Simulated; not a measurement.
# Complex band structure of Ga₂S₃

Ga₂S₃ in the orthorhombic space group Imm2; a = 3.673 Å, b = 11.141 Å and c = 5.346 Å. The states were computed for this cell by PBE. Shown are waves along the normal of the (010) plane, without any component across it: on the right those that travel, on the left how fast the others decay. Energies count from the highest filled level.

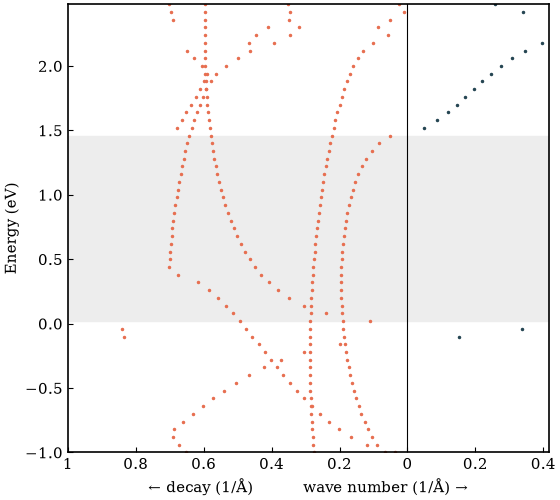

In the shaded range no wave travels along this direction; there every state dies off. The slowest one falls off by a factor e over 5.1 Å where it decays the fastest, 0.3 eV above the lower edge of that range. The chance to tunnel goes with the square of the amplitude: a layer 2.0 nm thick passes of the order of exp(−2 × 0.20 × 20) = 0.0004 of the waves at that energy. PBE makes the gap too small as a rule, and with it the decay. The run says nothing on whether this crystal structure is the stable one.

Cost of the run (SCF and transmission, PBE, Ga2S3, 5 atoms, k-mesh 7×7×7, cutoff 420 eV): 39 s of wall time on 2 threads of Intel Xeon Platinum 8488C (Sapphire Rapids), shared host.
